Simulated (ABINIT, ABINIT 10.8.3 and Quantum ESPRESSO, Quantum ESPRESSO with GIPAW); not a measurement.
## NMR shieldings of RbH in space group Fm-3m by two methods

Aim: the absolute shielding of each site of RbH in space group Fm-3m by linear response (GIPAW) and by the converse method, at several levels, with their costs.

Program: ABINIT 10.8.3 and Quantum ESPRESSO with GIPAW. Level of theory: DFT, plane-wave PAW; levels as the steps name them. Results are calculated unless marked as measured.

The database entry behind the starting cell differs from later determinations by our own check (0.1 to 0.3 % short, probably kX units), so it need not match the best structure at ambient conditions.

## Step 1: The starting structure

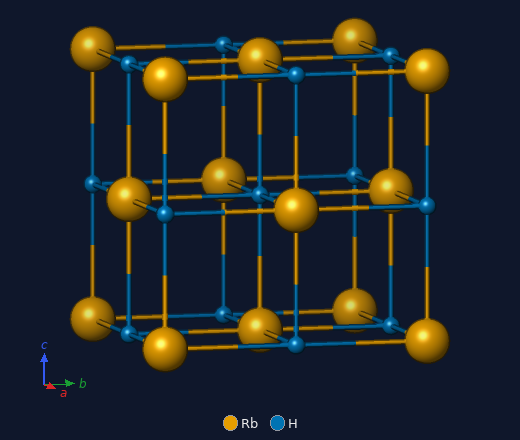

The starting structure, seen slightly off an axis (rubidium orange, hydrogen blue). This picture shows the conventional cell, with its axes. Some periodic images of atoms are drawn too.

Coordinates:

```cif
data_structure
_symmetry_space_group_name_H-M 'P 1'
_symmetry_Int_Tables_number 1
_cell_length_a 4.2688
_cell_length_b 4.2688
_cell_length_c 4.2688
_cell_angle_alpha 60.000
_cell_angle_beta 60.000
_cell_angle_gamma 60.000
_cell_volume 55.01
loop_
_atom_site_label
_atom_site_type_symbol
_atom_site_fract_x
_atom_site_fract_y
_atom_site_fract_z
_atom_site_occupancy
Rb1 Rb 0.00000 0.00000 0.00000 1
H2 H 0.50000 0.50000 0.50000 1
```

## Step 2: GIPAW: ground state

The first road is linear response to a uniform field, which keeps the symmetry and yields every site at once.

A patched development version of Quantum ESPRESSO; PAW files made with ld1.x from the pslibrary 1.0.0 recipes.

scf.in reads:

```
&control
  calculation = 'scf'
  prefix = 'x'
  outdir = './tmp/'
  pseudo_dir = './'
/
&system
  ibrav = 0
  nat = 2
  ntyp = 2
  ecutwfc = 55
  ecutrho = 330
  nbnd = 7
/
&electrons
  conv_thr = 1.0d-10
  mixing_beta = 0.7
  electron_maxstep = 100
/
ATOMIC_SPECIES
  Rb 85.468 Rb.pbe-spn-kjpaw_psl.1.0.0-gipaw.UPF
  H 1.008 H.pbe-kjpaw_psl.1.0.0-gipaw.UPF
CELL_PARAMETERS angstrom
  0.00000000 3.01850000 3.01850000
  3.01850000 0.00000000 3.01850000
  3.01850000 3.01850000 0.00000000
ATOMIC_POSITIONS crystal
  Rb 0.00000000 0.00000000 0.00000000
  H 0.50000000 0.50000000 0.50000000
K_POINTS automatic
  7 7 7 0 0 0
```

Run with:

```bash
mpirun -np 8 pw.x -nk 8 -in scf.in > scf.out
```

Numbers of over 12 decimals in the logs are rounded to 6 here.

Log:

```text
using ibrav=0 with symmetry is DISCOURAGED, use correct ibrav instead

     bravais-lattice index     =            0
     lattice parameter (alat)  =       8.0669  a.u.
     unit-cell volume          =     371.1933 (a.u.)^3
     number of atoms/cell      =            2
     number of atomic types    =            2
     number of electrons       =        10.00
     number of Kohn-Sham states=            7
     kinetic-energy cutoff     =      55.0000  Ry
     charge density cutoff     =     330.0000  Ry
     scf convergence threshold =      1.0E-10
     mixing beta               =       0.7000
     number of iterations used =            8  plain     mixing
     Exchange-correlation= SLA-PW-PBX-PBC
                           (   1   4   3   4   0   0   0)
[...]
Rb                9.00    85.46800     Rb( 1.00)
     H                 1.00     1.00800     H ( 1.00)

     48 Sym. Ops., with inversion, found
[...]
number of k points=    20
[...]
Dense  grid:    37461 G-vectors     FFT dimensions: (  48,  48,  48)

     Smooth grid:    20395 G-vectors     FFT dimensions: (  40,  40,  40)

     Check: negative core charge=   -0.000002

     Initial potential from superposition of free atoms

     starting charge       9.9772, renormalised to      10.0000
     Starting wfcs are    9 randomized atomic wfcs

     Self-consistent Calculation

     iteration #  1     ecut=    55.00 Ry     beta= 0.70
     Davidson diagonalization with overlap
     ethr =  1.00E-02,  avg # of iterations =  5.4

     total energy              =    -241.06631549 Ry
     estimated scf accuracy    <       0.15831200 Ry

     iteration #  2     ecut=    55.00 Ry     beta= 0.70
     Davidson diagonalization with overlap
     ethr =  1.58E-03,  avg # of iterations =  2.4

     total energy              =    -241.10349146 Ry
     estimated scf accuracy    <       0.00877695 Ry

     iteration #  3     ecut=    55.00 Ry     beta= 0.70
     Davidson diagonalization with overlap
     ethr =  8.78E-05,  avg # of iterations =  2.7

     total energy              =    -241.10513926 Ry
     estimated scf accuracy    <       0.00031256 Ry

[...]
total energy              =    -241.10523223 Ry
[...]
iteration #  8     ecut=    55.00 Ry     beta= 0.70
     Davidson diagonalization with overlap
     ethr =  1.27E-11,  avg # of iterations =  2.7

     total energy              =    -241.10523223 Ry
     estimated scf accuracy    <          5.2E-10 Ry

     iteration #  9     ecut=    55.00 Ry     beta= 0.70
     Davidson diagonalization with overlap
     ethr =  5.19E-12,  avg # of iterations =  2.0

     The highest empty levels of an scf can be off by 1 eV or more

     End of self-consistent calculation
     [one-electron energies left out]

     highest occupied, lowest unoccupied level (ev):     2.0905    5.2931

!    total energy              =    -241.10523223 Ry
     total all-electron energy =     -5963.648870 Ry
     estimated scf accuracy    <          8.6E-13 Ry

     The total energy is the sum of the following terms:
     one-electron contribution =     -14.76336063 Ry
     hartree contribution      =      10.41446318 Ry
     xc contribution           =     -20.03134735 Ry
     ewald contribution        =     -34.67428915 Ry
     one-center paw contrib.   =    -182.05069828 Ry

     convergence has been achieved in   9 iterations
[...]
JOB DONE.
```

It took 5.7 s on 8 MPI ranks of Arm Neoverse N1, shared host; peak memory 0.71 GiB; 45 s of CPU time.

## Step 3: GIPAW: response

nmr.in reads:

```
&inputgipaw
  job = 'nmr'
  prefix = 'x'
  tmp_dir = './tmp/'
  restart_mode = 'from_scratch'
  verbosity = 'low'
  q_gipaw = 0.01
  spline_ps = .true.
  conv_threshold = 1.0d-11
  use_nmr_macroscopic_shape = .false.
  pawproj(1) = .true.
  pawproj(2) = .true.
/
```

Run with:

```bash
mpirun -np 8 gipaw.x -in nmr.in > nmr.out
```

Log:

```text
[banner, memory and clock lines left out]
[a note of our patched build left out]

     Parallelizing q-star over 1 images

     IMPORTANT: XC functional enforced from input :
     Exchange-correlation= PBE
                           (   1   4   3   4   0   0   0)
     Any further DFT definition will be discarded
     Please, verify this is what you really want

     Check: negative core charge=   -0.000002
[...]
projs nearly linearly dependent: l=0  n1,n2= 1, 2  s=  0.99581283
[...]
projs nearly linearly dependent: l=0  n1,n2= 1, 2  s=  0.99968852
[...]
alpha_pv=     52.0957 eV

     spline_ps is .false., expect some extrapolation errors

     q-space interpolation up to    66.00 Rydberg

     GIPAW job: nmr
     NMR macroscopic correction: no
[...]
Computing the magnetic susceptibility     isolve=0    ethr=  0.1000E-10
     Starting from scratch
     k-point #    1 of    20      pool #  1    cpu time:       0.6
[...]
ATTENTION: ik=   3  ibnd=  7  eigenvalues differ too much!
         9.2954      8.8864
     ATTENTION: ik=   3  ibnd=  7  eigenvalues differ too much!
         9.2954      8.8507
     ATTENTION: ik=   3  ibnd=  7  eigenvalues differ too much!
         9.2954      8.8857
     ATTENTION: ik=   3  ibnd=  7  eigenvalues differ too much!
         9.2954      8.8507
     ATTENTION: ik=   3  ibnd=  7  eigenvalues differ too much!
         9.2954      8.8857
     ATTENTION: ik=   3  ibnd=  7  eigenvalues differ too much!
         9.2954      8.8857
     ATTENTION: ik=   3  ibnd=  7  eigenvalues differ too much!
         9.2954      8.8507
[...]
End of magnetic susceptibility calculation

     f-sum rule (1st term):
           -11.1477         -0.0000          0.0000
            -0.0000        -11.1477         -0.0000
             0.0000         -0.0000        -11.1477

     f-sum rule (2nd term):
            -0.0390         -0.0000          0.0000
            -0.0000         -0.0390          0.0000
             0.0000          0.0000         -0.0390

     f-sum rule (should be   -11.1867):
           -11.1867         -0.0000          0.0000
            -0.0000        -11.1867         -0.0000
             0.0000         -0.0000        -11.1867

[... susceptibilities left out ...]
     Contributions to the NMR chemical shifts: -------------------------------

     Macroscopic shape contribution in ppm:                    0.00
             0.0000          0.0000          0.0000
             0.0000          0.0000          0.0000
             0.0000          0.0000          0.0000

     Core contribution in ppm:

     Atom  1  Rb  pos: (  0.000000  0.000000  0.000000)  core sigma:        3328.08
     Atom  2  H   pos: (  0.707107  0.707107  0.707107)  core sigma:           0.00

     Bare contribution in ppm:

     Atom  1  Rb  pos: (  0.000000  0.000000  0.000000)  bare sigma:         106.36
[...]
Atom  2  H   pos: (  0.707107  0.707107  0.707107)  bare sigma:          19.11
[...]
Diamagnetic contribution in ppm:

     Atom  1  Rb  pos: (  0.000000  0.000000  0.000000)  dia sigma:         -16.01
[...]
Atom  2  H   pos: (  0.707107  0.707107  0.707107)  dia sigma:           0.90
[...]
Paramagnetic contribution in ppm:

     Atom  1  Rb  pos: (  0.000000  0.000000  0.000000)  para sigma:       -1123.89
[...]
Atom  2  H   pos: (  0.707107  0.707107  0.707107)  para sigma:           0.00
[...]
Paramagnetic US occ-occ contribution in ppm:

     Atom  1  Rb  pos: (  0.000000  0.000000  0.000000)  para_oo sigma:          -0.02
[...]
Atom  2  H   pos: (  0.707107  0.707107  0.707107)  para_oo sigma:           0.00
[...]
Paramagnetic US L_R Q_R contribution in ppm:

     Atom  1  Rb  pos: (  0.000000  0.000000  0.000000)  para_lq sigma:         728.79
[...]
Atom  2  H   pos: (  0.707107  0.707107  0.707107)  para_lq sigma:           0.00
[...]
Total NMR chemical shifts in ppm: ---------------------------------------
     (adopting the Simpson convention for anisotropy and asymmetry)-----------

     Atom  1  Rb  pos: (  0.000000  0.000000  0.000000)  Total sigma:        3023.30
[...]
Rb      1    anisotropy:      0.00    eta:    0.0000
[...]
Atom  2  H   pos: (  0.707107  0.707107  0.707107)  Total sigma:          20.01
[...]
H       2    anisotropy:      0.00    eta:    0.0000
[...]
```

Elapsed: 26 s, on 8 MPI ranks; peak memory 0.54 GiB; 3.5 min of CPU time.

(Part 1 of 2 ends here.)

[Banner, clock, file and dataset-listing lines were taken out of the logs.]

[Logs are printed without paths, hosts, clocks, repeated set-up lines and the standing remarks that a program may print on its own settings, such as how far it seeks lower states.]

[Hosts, paths, dates, database ids (printed as entryN), source tags and the programs' standing remarks are cut or masked in the printed files.]

[This study's Quantum ESPRESSO runs used a patched development version (8.0dev).]
